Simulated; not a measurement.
## Two runs on RbLaS2

System: RbLaS2 (4 atoms in the cell).
Method of run A: DFT, PBE, plane waves, PAW, no spin polarisation.

The structure derives from an entry of the Crystallography Open Database. The geometry comes from this level: r2SCAN. Text and figures count atoms from 1; the logs count them from 0 in places.

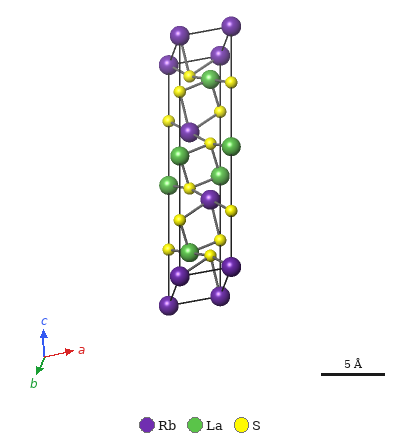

**Figure 1.** The input geometry (ball-and-stick view of the cell 3 times as large as that of the calculation, set on its symmetry axes, seen at an oblique angle). An atom can appear more than once, as a periodic image. Near neighbours in the periodic cell (some may lie outside the picture): Rb has 6 S at 3.39 Å; La has 6 S at 2.92 Å; S has 3 La at 2.92 Å and 3 Rb at 3.39 Å.

**Input, run A**
```yaml
crystal:
  lattice:
    - [2.1578729616, 1.2458485353, 7.6598450468]
    - [-2.1578729616, 1.2458485353, 7.6598450468]
    - [0.0, -2.4916970705, 7.6598450468]
  atoms:
    - { symbol: Rb, position: [0.0, 0.0, 0.0] }
    - { symbol: La, position: [0.5, 0.5, 0.5] }
    - { symbol: S, position: [0.2330588998, 0.2330588998, 0.2330588998] }
    - { symbol: S, position: [0.7669411002, 0.7669411002, 0.7669411002] }
kpoints:
  mp_grid: { grid: [6, 6, 6] }
hamiltonian:
  xc: pbe
scf:
  occupations: { method: fixed }
  n_extra_bands: 5
output:
  forces: true
  stress: true
  eigenvalues: true
```

Command:
```bash
dft run input.yaml --threads 4 --pin off --max-ram 3686MiB --backend cpu --events-out ev --progress --plain --runs-dir out
```

Hardware: 4 threads of Arm Neoverse N1, 112 GiB of memory available, shared host.

**Output, shortened to warnings, some set-up lines, iterations and results (run A)**
```
Basis set: ecut = 420 eV, 2425 PW (Γ), FFT grids on a1−a3, a2−a3, a3, exchange–correlation on 60×60×108 points (8 copies of the dense FFT grid, shifted against one another)
Symmetry: 12 space group operations
k-points: 32 of 216
Initial density: superposition of atomic densities (neutral atoms: chi_scale 0, normalization atom), corrected by the library's trained network
[...]
SCF iter   1: F=—  HF=-11329.197812 eV  |F-HF|=—  |Δ(HF+E_count)|=         —  Δρ=6.76e-4  dr2=4.60e-4  ethr=1.77e-3  ⟨swp⟩=5.2  Hψ=2596  notcnv=0  defer=48
SCF iter   2: F=—  HF=-11329.195117 eV  |F-HF|=—  |Δ(HF+E_count)|=   2.69e-3  Δρ=3.52e-4  dr2=1.14e-4  ethr=1.44e-6  ⟨swp⟩=3.5  Hψ=1887  notcnv=0  defer=93
SCF iter   3: F=—  HF=-11329.195240 eV  |F-HF|=—  |Δ(HF+E_count)|=   1.23e-4  Δρ=1.09e-4  dr2=1.79e-5  ethr=3.57e-7  ⟨swp⟩=2.1  Hψ=1065  notcnv=0  defer=92
SCF iter   4: F=—  HF=-11329.195220 eV  |F-HF|=—  |Δ(HF+E_count)|=   1.99e-5  Δρ=4.44e-5  dr2=2.39e-6  ethr=5.58e-8  ⟨swp⟩=2.0  Hψ=880  notcnv=0  defer=44
SCF iter   5: F=—  HF=-11329.195222 eV  |F-HF|=—  |Δ(HF+E_count)|=   2.23e-6  Δρ=1.93e-5  dr2=4.51e-7  ethr=7.46e-9  ⟨swp⟩=2.7  Hψ=1085  notcnv=0  defer=38
SCF iter   6: F=-11329.195223 eV  HF=-11329.195223 eV  |F-HF|=1.41e-8  |Δ(HF+E_count)|=   2.18e-7  Δρ=3.93e-6  dr2=1.92e-8  ethr=3.13e-10  ⟨swp⟩=11.5  Hψ=4131  notcnv=0
SCF 1 converged in 6 iterations: F = -11329.195223 eV  dr2 = 1.92e-8
SCF converged after 6 iterations
Free energy (F): -11329.195223 eV
Harris-Foulkes:  -11329.195223 eV  (|F-HF|=1.41e-8)
Internal energy: -11329.195223 eV  (E = F + TS)
E sigma→0 (E₀):  -11329.195223 eV
Fermi energy:    5.149964 eV
--- Per-component energies (eV) ---
  E_band       = -145.598941
  E_kinetic    = 598.572070
  E_local      = -1229.708286  (includes V_loc(G=0)·N_el)
  E_nonlocal   = 326.412665
  E_hartree    = 365.958656
  E_xc         = -465.656998
  E_vxc        = -461.188008  (∫ρ·V_xc dr)
  E_paw        = -9235.922593  (= ΣΔE_a)
  E_vpaw       = -111.606568  (= ΣTr[D̂ρ^β])
  E_aug_tail   = 0.000002  (compensation charges beyond the density's cutoff)
  E_ewald      = -1688.850739
  E_smearing   = -0.000000  (= −TS)
  E_closure    = 0.000000  (closes the sum)
  Σ components = -11329.195223   (vs F -11329.195223, Δ=0.00e0)
--- Forces (eV/Å), atoms counted from 1 ---
  atom   1  Rb     0.00000000     0.00000000    -0.00000000
  atom   2  La     0.00000000    -0.00000000    -0.00000000
  atom   3  S      0.00000000    -0.00000000    -0.04568152
  atom   4  S      0.00000000     0.00000000     0.04568152
  max |Σ_I F_I| component: 1.39e-17 eV/Å
--- Stress (GPa, compression-positive) ---
        0.254548       0.000000       0.000000
        0.000000       0.254548      -0.000000
        0.000000      -0.000000       0.203642
  P = ⅓ Tr σ = 0.2376 GPa (2.376 kbar)
```

The input of run B differs as follows (lines with − go, lines with + come):
```diff
+basis:
+  ecutwfc: 600
```

Predict how the results change.

The free energy of run B is 0.22 meV per atom lower, which measures how much it depends on this numerical setting. More plane waves can only lower the energy of a fixed Hamiltonian, so the higher cutoff gives the lower value. The number of SCF iterations is the same. The plane waves at Γ go from 2425 to 4129. On the same kind of shared host run B took about 1.5 times as long.

**Output, shortened to warnings, some set-up lines, iterations and results (run B)**
```
Basis set: ecut = 600 eV, 4129 PW (Γ), FFT grids on a1−a3, a2−a3, a3, exchange–correlation on 72×72×144 points (8 copies of the dense FFT grid, shifted against one another)
Symmetry: 12 space group operations
k-points: 32 of 216
Initial density: superposition of atomic densities (neutral atoms: chi_scale 0, normalization atom), corrected by the library's trained network
[...]
SCF iter   1: F=—  HF=-11329.197828 eV  |F-HF|=—  |Δ(HF+E_count)|=         —  Δρ=7.03e-4  dr2=5.00e-4  ethr=1.77e-3  ⟨swp⟩=5.2  Hψ=2639  notcnv=0  defer=54
SCF iter   2: F=—  HF=-11329.195977 eV  |F-HF|=—  |Δ(HF+E_count)|=   1.85e-3  Δρ=3.53e-4  dr2=9.65e-5  ethr=1.56e-6  ⟨swp⟩=3.4  Hψ=1990  notcnv=0  defer=93
SCF iter   3: F=—  HF=-11329.196103 eV  |F-HF|=—  |Δ(HF+E_count)|=   1.26e-4  Δρ=9.25e-5  dr2=7.29e-6  ethr=3.01e-7  ⟨swp⟩=2.4  Hψ=1180  notcnv=0  defer=92
SCF iter   4: F=—  HF=-11329.196115 eV  |F-HF|=—  |Δ(HF+E_count)|=   1.14e-5  Δρ=2.93e-5  dr2=1.19e-6  ethr=2.28e-8  ⟨swp⟩=2.8  Hψ=1149  notcnv=0  defer=92
SCF iter   5: F=—  HF=-11329.196116 eV  |F-HF|=—  |Δ(HF+E_count)|=   1.10e-6  Δρ=1.24e-5  dr2=1.66e-7  ethr=3.71e-9  ⟨swp⟩=2.3  Hψ=1024  notcnv=0  defer=93
SCF iter   6: F=-11329.196116 eV  HF=-11329.196116 eV  |F-HF|=6.86e-9  |Δ(HF+E_count)|=   5.54e-8  Δρ=2.95e-6  dr2=1.25e-8  ethr=3.13e-10  ⟨swp⟩=11.9  Hψ=4241  notcnv=0
SCF 1 converged in 6 iterations: F = -11329.196116 eV  dr2 = 1.25e-8
SCF converged after 6 iterations
Free energy (F): -11329.196116 eV
Harris-Foulkes:  -11329.196116 eV  (|F-HF|=6.86e-9)
Internal energy: -11329.196116 eV  (E = F + TS)
E sigma→0 (E₀):  -11329.196116 eV
Fermi energy:    5.149944 eV
--- Per-component energies (eV) ---
  E_band       = -145.599154
  E_kinetic    = 598.574287
  E_local      = -1229.710814  (includes V_loc(G=0)·N_el)
  E_nonlocal   = 326.403366
  E_hartree    = 365.957972
  E_xc         = -465.656430
  E_vxc        = -461.188368  (∫ρ·V_xc dr)
  E_paw        = -9235.913759  (= ΣΔE_a)
  E_vpaw       = -111.593922  (= ΣTr[D̂ρ^β])
  E_aug_tail   = 0.000002  (compensation charges beyond the density's cutoff)
  E_ewald      = -1688.850739
  E_smearing   = -0.000000  (= −TS)
  E_closure    = -0.000000  (closes the sum)
  Σ components = -11329.196116   (vs F -11329.196116, Δ=0.00e0)
--- Forces (eV/Å), atoms counted from 1 ---
  atom   1  Rb    -0.00000000     0.00000000     0.00000000
  atom   2  La    -0.00000000    -0.00000000    -0.00000000
  atom   3  S      0.00000000    -0.00000000    -0.04582926
  atom   4  S      0.00000000     0.00000000     0.04582926
  max |Σ_I F_I| component: 6.94e-18 eV/Å
--- Stress (GPa, compression-positive) ---
        0.253579       0.000000       0.000000
        0.000000       0.253579      -0.000000
        0.000000      -0.000000       0.203025
  P = ⅓ Tr σ = 0.2367 GPa (2.367 kbar)
```

**The two runs side by side**

| quantity | run A | run B |
| --- | --- | --- |
| outcome | converged | converged |
| free energy per atom (eV) | −2832.2988 | −2832.2990 |
| gap on the mesh (eV) | 2.65 | 2.65 |
| pressure (GPa) | 0.24 | 0.24 |
| largest force (eV/Å) | 0.046 | 0.046 |
| SCF iterations | 6 | 6 |
| irreducible k-points | 32 | 32 |
| plane waves at Γ | 2425 | 4129 |
| wall time (shared host) | 2.5 s | 3.9 s |
